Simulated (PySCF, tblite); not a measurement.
# C₉H₁₄Si: infrared bands and NMR shifts

Aim: predict the infrared bands and NMR shifts of C₉H₁₄Si (`C[Si](C)(C)c1ccccc1`).

Programs: tblite 0.8.0 and PySCF 2.14.0, with density-fitted response routines of our own. Each step states its level of theory. These are calculated values for one molecule in the gas phase, unless marked as measured. Atoms count from 0, in the outputs and in this text.

**Experimental background.**

From W. Buchner, W. Wolfsberger, Z. Naturforsch. 32b (1977) 967, for a solution: 29Si shift of Si1 against TMS -5.1 ppm.

How close the calculation comes is told below.

## Step 1: The molecule as given

24 atoms, charge 0, multiplicity 1; geometry from: GFN2-xTB.

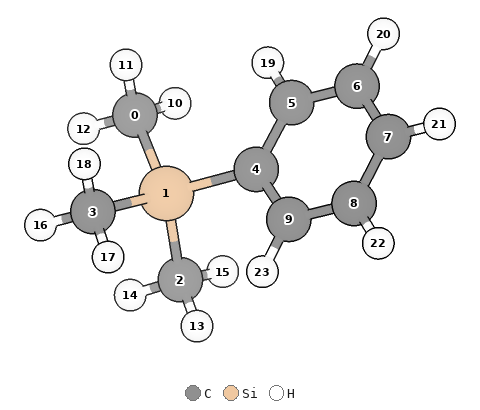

The starting geometry (carbon grey, silicon light orange, hydrogen white), atoms numbered.

## Step 2: Vibrational analysis with GFN2-xTB

Job settings and geometry (Å):

```
{"job": {"kind": "ir", "xc": "GFN2-xTB", "basis": "xTB"}, "charge": 0, "multiplicity": 1}
C     -2.211653     1.366031    -0.463590
Si    -1.228943    -0.127711     0.197337
C     -1.824804    -1.712469    -0.686051
C     -1.526896    -0.293116     2.076449
C      0.633195     0.096811    -0.117330
C      1.150333     1.222556    -0.751342
C      2.509283     1.366447    -0.969622
C      3.386378     0.378698    -0.555918
C      2.893278    -0.750859     0.075692
C      1.533847    -0.884378     0.290152
H     -2.077261     1.489875    -1.533606
H     -1.906872     2.289111     0.019405
H     -3.274467     1.239827    -0.281232
H     -1.304893    -2.590948    -0.316791
H     -2.888014    -1.872136    -0.533323
H     -1.651477    -1.657485    -1.756494
H     -2.582701    -0.415120     2.298978
H     -1.005481    -1.152544     2.486027
H     -1.178035     0.585073     2.611296
H      0.477346     2.000812    -1.079624
H      2.885936     2.251250    -1.464116
H      4.448291     0.487655    -0.724862
H      3.571082    -1.527987     0.400908
H      1.160792    -1.769629     0.785213
```

The log of the run:

```text
mode    cm-1     km/mol
  1      18.0      0.02
  2      76.3      0.00
  3      90.0      0.01
  4      97.9      0.03
  5     115.4      0.30
  6     142.8      0.00
  7     164.7      0.08
  8     166.0      1.20
  9     178.9      5.64
 10     217.9      9.87
 11     264.5      8.84
 12     358.2      0.01
 13     370.9     17.07
 14     434.2     10.04
 15     589.7      0.02
 16     629.2      5.88
 17     663.8      2.78
 18     694.9      7.29
 19     731.8     29.07
 20     735.2      3.10
 21     738.8     13.98
 22     775.8      0.00
 23     790.9      1.63
 24     792.8      3.09
 25     851.1    201.77
 26     852.5    181.37
 27     864.0    276.81
 28     880.4      0.08
 29     902.8      0.20
 30     930.1      0.00
 31     934.2      0.02
 32     978.1      5.99
 33    1086.6      1.70
 34    1122.9      1.33
 35    1146.9     40.02
 36    1183.6      0.02
 37    1210.0      0.95
 38    1288.7      0.52
 39    1311.3      0.28
 40    1371.8     14.67
 41    1372.2     16.15
 42    1376.2      4.60
 43    1420.0      2.92
 44    1467.4      7.85
 45    1484.3      0.08
 46    1485.7      0.01
 47    1488.3      0.17
 48    1489.4      0.51
 49    1494.7      0.26
 50    1495.9      0.63
 51    1577.5      1.22
 52    1596.0      2.83
 53    3039.3      6.64
 54    3040.1      7.31
 55    3041.5      2.76
 56    3041.8      7.32
 57    3044.0     59.42
 58    3044.3     13.52
 59    3046.2     66.99
 60    3048.5     52.95
 61    3049.0     44.47
 62    3059.8      6.34
 63    3062.4      6.36
 64    3071.4     88.51
 65    3079.2    109.94
 66    3084.9     37.20
```

The strongest bands and the atoms that carry them (share of the mass-weighted mode):

```
cm⁻¹  km/mol                                   atoms
 851   201.8            Si1 20 %, H11 17 %, H10 17 %
 852   181.4            Si1 22 %, H13 16 %, H17 15 %
 864   276.8  H12 15 %, Si1 14 %, H14 14 %, H16 14 %
3044    59.4            H11 33 %, H10 18 %, H13 16 %
3046    67.0            H12 42 %, H16 20 %, H14 20 %
3048    53.0  H15 23 %, H11 21 %, H18 20 %, H10 16 %
3071    88.5            H23 50 %, H21 20 %, H22 11 %
3079   109.9            H21 34 %, H19 28 %, H22 21 %
```

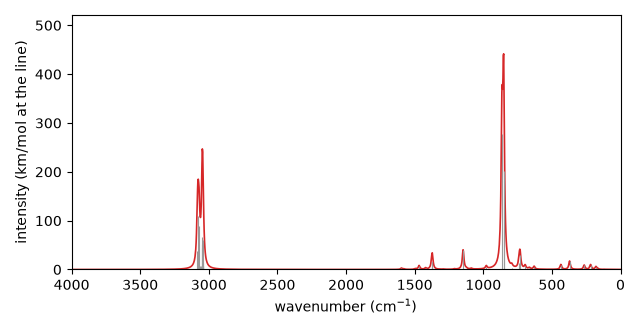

The infrared spectrum from these modes, unscaled. Lines are broadened to a width of 14 cm⁻¹ (Lorentzian).

## Step 3: Nuclear shieldings: PBE0/pcSseg-1

Settings changed since step 2:

```diff
@@ -1,2 +1,2 @@
-{"job": {"kind": "ir", "xc": "GFN2-xTB", "basis": "xTB"}, "charge": 0, "multiplicity": 1}
+{"job": {"kind": "nmr", "xc": "PBE0", "basis": "pcSseg-1"}, "charge": 0, "multiplicity": 1}
 C     -2.211653     1.366031    -0.463590
```

Level: GIAO PBE0/pcSseg-1 NMR shielding, non-relativistic, gas phase.

The log of the run:

```text
coarse grid: 20080 points
cycle   1  E = -640.1590272375  dE =  1.197e+00  |g| = 5.958e-01  |ddm| = 4.567e+00
cycle   2  E = -640.1497355978  dE =  9.292e-03  |g| = 6.328e-01  |ddm| = 1.196e+00
cycle   3  E = -640.2535931350  dE = -1.039e-01  |g| = 3.674e-02  |ddm| = 5.800e-01
cycle   4  E = -640.2535006400  dE =  9.250e-05  |g| = 4.037e-02  |ddm| = 7.579e-02
cycle   5  E = -640.2539598169  dE = -4.592e-04  |g| = 5.054e-03  |ddm| = 4.497e-02
cycle   6  E = -640.2539663938  dE = -6.577e-06  |g| = 8.013e-04  |ddm| = 5.957e-03
final grid: 188008 points
cycle   7  E = -640.3126280244  dE = -4.747e-05  |g| = 9.551e-03  |ddm| = 5.262e-02
cycle   8  E = -640.3126249362  dE =  3.088e-06  |g| = 1.030e-02  |ddm| = 1.825e-02
cycle   9  E = -640.3126519818  dE = -2.705e-05  |g| = 3.757e-04  |ddm| = 8.873e-03
cycle  10  E = -640.3126520024  dE = -2.059e-08  |g| = 1.809e-04  |ddm| = 4.942e-04
cycle  11  E = -640.3126520098  dE = -7.398e-09  |g| = 7.458e-05  |ddm| = 2.569e-04
cycle  12  E = -640.3126520113  dE = -1.420e-09  |g| = 2.350e-05  |ddm| = 9.794e-05
cycle  13  E = -640.3126520114  dE = -1.473e-10  |g| = 2.872e-06  |ddm| = 2.524e-05
converged SCF energy = -640.3126520114

GIAO shielding tensors (ppm)
atom      isotropic    diamagn.    paramagn.     s11        s22        s33       span
  0 C      189.884     255.708     -65.824    186.740    189.566    193.346      6.606
  1 Si     353.620     883.091    -529.471    342.668    345.433    372.759     30.091
  2 C      186.355     254.744     -68.389    181.558    185.511    191.996     10.439
  3 C      186.354     254.726     -68.372    181.507    185.530    192.024     10.518
  4 C       41.644     263.440    -221.796    -49.469    -17.008    191.409    240.878
  5 C       48.424     253.268    -204.844    -67.897     37.680    175.489    243.386
  6 C       54.026     254.007    -199.981    -58.081     42.420    177.739    235.820
  7 C       52.410     255.310    -202.900    -58.379     37.151    178.458    236.837
  8 C       54.025     254.146    -200.121    -58.484     42.694    177.867    236.351
  9 C       47.587     254.273    -206.686    -69.273     35.620    176.414    245.688
 10 H       31.337      32.740      -1.403     27.267     28.548     38.196     10.929
 11 H       31.336      32.753      -1.417     27.255     28.563     38.191     10.937
 12 H       31.482      30.306       1.175     26.721     29.171     38.553     11.832
 13 H       31.362      32.637      -1.275     26.348     29.533     38.205     11.856
 14 H       31.571      30.262       1.309     27.161     28.728     38.825     11.664
 15 H       31.589      32.269      -0.680     27.497     29.268     38.003     10.507
 16 H       31.576      30.268       1.308     27.163     28.732     38.833     11.670
 17 H       31.365      32.638      -1.273     26.356     29.534     38.206     11.850
 18 H       31.591      32.273      -0.682     27.500     29.272     38.001     10.501
 19 H       24.059      35.161     -11.103     19.125     22.414     30.637     11.512
 20 H       24.126      30.452      -6.325     20.521     24.497     27.360      6.839
 21 H       24.092      28.999      -4.908     20.681     24.880     26.715      6.035
 22 H       24.057      30.539      -6.482     20.411     24.444     27.318      6.907
 23 H       23.990      35.085     -11.095     19.709     21.906     30.356     10.647
```

Wall time 66 s (1 thread, shared host).

Shifts follow as δ = σ(reference) − σ, with reference shieldings (ppm) from runs at the same level and on the same kind of geometry: 1H TMS 31.72, 13C TMS 186.9, 29Si TMS 349.2. The references are single molecules in the gas phase. Atoms listed in one row are averaged.

```
                             atoms                               environment  σ (ppm)  δ (ppm)  δ scaled to CDCl3  measured
                                C4               substituted aromatic carbon     41.6    145.3              139.9         –
                            C5, C9                               aromatic CH     48.0    138.9              133.7         –
                                C7                               aromatic CH     52.4    134.5              129.4         –
                            C6, C8                               aromatic CH     54.0    132.9              127.8         –
                        C0, C2, C3                methyl carbon bonded to Si    187.5     -0.6               -2.5         –
                          H19, H23                hydrogen on an aromatic CH    24.02     7.69               7.36         –
                          H20, H22                hydrogen on an aromatic CH    24.09     7.63               7.29         –
                               H21                hydrogen on an aromatic CH    24.09     7.63               7.29         –
H10, H11, H12, H13, H14 and 4 more  hydrogen on a methyl carbon bonded to Si    31.47     0.25               0.34         –
                               Si1                     silicon bonded to 4 C    353.6     -4.5                  –      -5.1
```

The scaled column applies a straight-line fit of computed shieldings to shifts measured in CDCl3 (root-mean-square error 0.16 ppm for H, 1.9 ppm for C).

Sources of the measured values: solution; W. Buchner, W. Wolfsberger, Z. Naturforsch. 32b (1977) 967, against TMS.

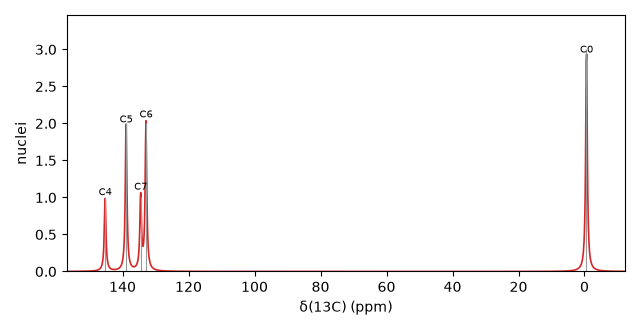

13C lines at the computed shifts, without couplings. Lines are broadened to a width of 0.58 ppm (Lorentzian).

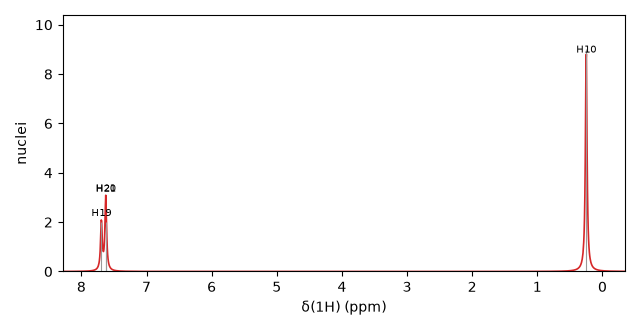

1H lines at the computed shifts, without couplings. Lines are broadened to a width of 0.03 ppm (Lorentzian).

The run also stored atomic charges by several schemes (e):

```
     atoms  Mulliken    IAO  Hirshfeld  ESP fit
C0, C2, C3     -0.62  -0.72      -0.22    -0.71
       Si1      1.00   1.06       0.41     0.96
        C4     -0.40  -0.27      -0.09    -0.17
    C5, C9     -0.08  -0.14      -0.05    -0.15
    C6, C8     -0.06  -0.15      -0.05    -0.12
        C7     -0.08  -0.15      -0.05    -0.15
```

Mulliken charges:

C0 -0.64; Si1 1.00; C2 -0.61; C3 -0.61; C4 -0.40; C5 -0.08; C6 -0.06; C7 -0.08; C8 -0.07; C9 -0.09; H10 0.14; H11 0.14; H12 0.14; H13 0.13; H14 0.13; H15 0.14; H16 0.13; H17 0.13; H18 0.14; H19 0.08; H20 0.09; H21 0.09; H22 0.09; H23 0.08

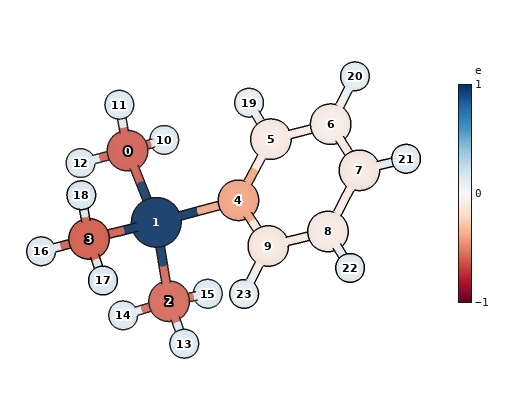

Mulliken charges, as colours on the atoms.

Mayer bond orders: C0–Si1 0.97, Si1–C2 0.98, Si1–C3 0.98, Si1–C4 0.80, C4–C5 1.44, C5–C6 1.44, C6–C7 1.43, C7–C8 1.42, C8–C9 1.46, C9–C4 1.42.

Ring of atoms C4, C5, C6, C7, C8, C9: NICS(0) -8.0, NICS(1) -11.4, NICS(1)zz -28.7 ppm (means of both faces).

## Step 4: Summary of results

| quantity | value |
| --- | --- |
| strongest single infrared mode (GFN2-xTB) | 864 cm⁻¹, 277 km/mol |
| zero-point energy (GFN2-xTB) | 124.7 kcal/mol |
| 13C shifts against TMS (PBE0/pcSseg-1, means over atoms taken as alike) | 145.3, 138.9, 134.5, 132.9, -0.6 ppm |
| 1H shifts against TMS (PBE0/pcSseg-1, means over atoms taken as alike) | 7.69, 7.63, 7.63, 0.25 ppm |
| 29Si shifts against TMS (PBE0/pcSseg-1) | -4.5 ppm |
| measured, and computed on the same scale | Si1 δ -5.1, -4.5 ppm |

In words: All 66 modes are real, so the xTB geometry is a minimum. The strongest single mode, at 864 cm⁻¹, has its largest shares on H12, Si1, H14 and H16 (the list is cut at 4 atoms). GFN2-xTB is a fitted tight-binding method: band positions and strengths are rough. Its intensities can rank the bands wrongly. The one measured 29Si shift is missed by +0.6 ppm (computed less measured, unscaled). Vibration, temperature and solvent are missing from the calculation, and it holds one conformer, so part of the miss against the measured shifts is not the functional's. NICS(1)zz of -29 ppm above the planar ring from C4 marks a diatropic (aromatic) ring current.
